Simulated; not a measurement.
# CH$_{4}$BSi: single-point calculation

- system: CH$_{4}$BSi, multiplicity 2
- method: UHF-CCSD(T), frozen core/def2-TZVPP

The geometry comes from this level: PBE0-D4/def2-TZVP.

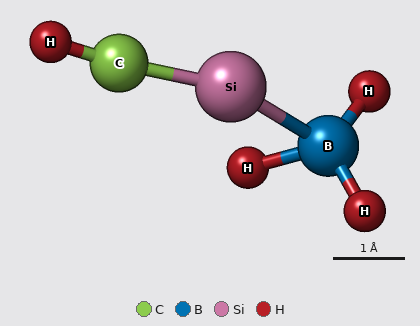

*The input geometry (ball-and-stick view, seen at a tilt).*

Input file
```yaml
crystal:
  periodic: [false, false, false]
  atoms:
    - {symbol: C, position_ang: [-1.584719, -1.471312, -0.193459]}
    - {symbol: B, position_ang: [0.980751, 0.854011, 0.204572]}
    - {symbol: Si, position_ang: [-0.310600, -0.573404, 0.363942]}
    - {symbol: H, position_ang: [-2.395413, -2.138358, -0.420277]}
    - {symbol: H, position_ang: [0.250388, 0.832696, -0.836046]}
    - {symbol: H, position_ang: [0.732100, 1.787707, 0.904540]}
    - {symbol: H, position_ang: [2.085503, 0.462288, -0.017986]}
basis:
  gaussian: {orbitals: def2-TZVPP}
magnetization: {spin_polarized: true, initial_magnetization: 1}
correlation: {method: ccsd_t}
scf: {omitted_lower_state_checks: [cluster_reference]}
```

Hardware: 2 threads of Arm Neoverse V2, 23 GiB of memory available, shared host.

Command:
```bash
dft run in.yaml --threads 2 --pin off --events-out ev --progress --plain --max-ram 4352MiB
```

Log
```
Functional definition: HF
  name "HF"
  cite "Fock, Z. Phys. 61, 126 (1930) doi:10.1007/BF01340294"
  parent pbe
  exchange = exact_x
  correlation = 0
these checks for a lower state are left out or cut short: cluster_reference
929 factors; integrals over basis functions are off by at most 1.1e-3 eV
mean field evaluation 1: about -9621.5385 eV, gradient 1.7e1 eV
mean field evaluation 2: about -9621.5437 eV, gradient 1.7e1 eV
mean field evaluation 4: about -9623.7858 eV, gradient 2.9e0 eV
mean field evaluation 8: about -9623.9213 eV, gradient 3.9e-1 eV
mean field evaluation 16: about -9623.9760 eV, gradient 1.8e-5 eV
mean field evaluation 32: about -9623.9282 eV, gradient 8.0e-1 eV
mean field -9623.97597823 eV, -353.6745938346 hartree, gradient 2.8e-6 eV, S^2 1.008827; 7 other end points of the search recorded, 0 dependent functions left out
7 core orbitals not correlated: weight in the atoms' cores, before any rotation towards them, 1.000 or more for the frozen orbitals, at most 0.000 for the correlated occupied ones
reference -9623.97597823 eV, -353.6745938346 hartree; 8, 7 occupied and 145, 146 virtual orbitals, 929 factors
second order -9.66526429 eV of doubles, -0.00000000 eV of singles
cycle   1  -10.43478151 eV  change   -7.7e-1 eV  update   1.0e-1
cycle   2  -10.85826776 eV  change   -4.2e-1 eV  update   4.7e-2
cycle   3  -10.98649813 eV  change   -1.3e-1 eV  update   3.3e-2
cycle   4  -11.02010028 eV  change   -3.4e-2 eV  update   2.0e-2
cycle   5  -11.03057292 eV  change   -1.0e-2 eV  update   8.2e-3
cycle   6  -11.03573139 eV  change   -5.2e-3 eV  update   3.3e-3
cycle   7  -11.03716705 eV  change   -1.4e-3 eV  update   1.2e-3
cycle   8  -11.03739369 eV  change   -2.3e-4 eV  update   6.0e-4
cycle   9  -11.03736108 eV  change    3.3e-5 eV  update   2.9e-4
cycle  10  -11.03743166 eV  change   -7.1e-5 eV  update   1.2e-4
cycle  11  -11.03747475 eV  change   -4.3e-5 eV  update   5.5e-5
cycle  12  -11.03748739 eV  change   -1.3e-5 eV  update   3.4e-5
cycle  13  -11.03749616 eV  change   -8.8e-6 eV  update   1.9e-5
```

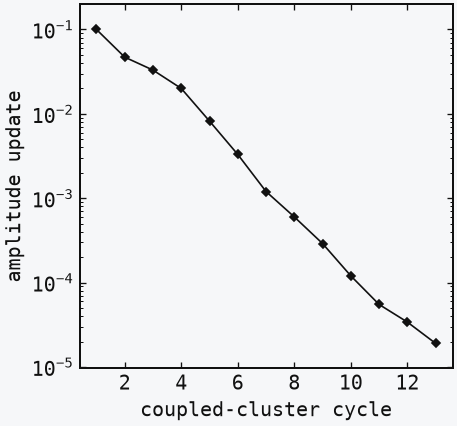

*Convergence of the coupled-cluster equations: amplitude update against the coupled-cluster cycle.*

The residual falls at every step.

```
perturbative correction -0.54534824 eV, -0.0200411781 hartree
Total energy: -9635.55882263 eV, -354.1002555153 hartree
Checks for a lower state left out: cluster_reference
```

Key numbers

- outcome: converged
- total energy: −9635.5588 eV
- mean-field energy: −9623.9760 eV
- CCSD correlation: −11.0375 eV
- (T) correction: −0.5453 eV
- T1 diagnostic: 0.045
- ⟨S²⟩: 1.009
- SCF solution under orbital rotations: stable
- wall time: 60 s (CPU time 2 min)
- peak memory: 2.6 GiB

Remarks

⟨S²⟩ is 1.01 against 0.75 for a pure state: the solution is spin-contaminated.
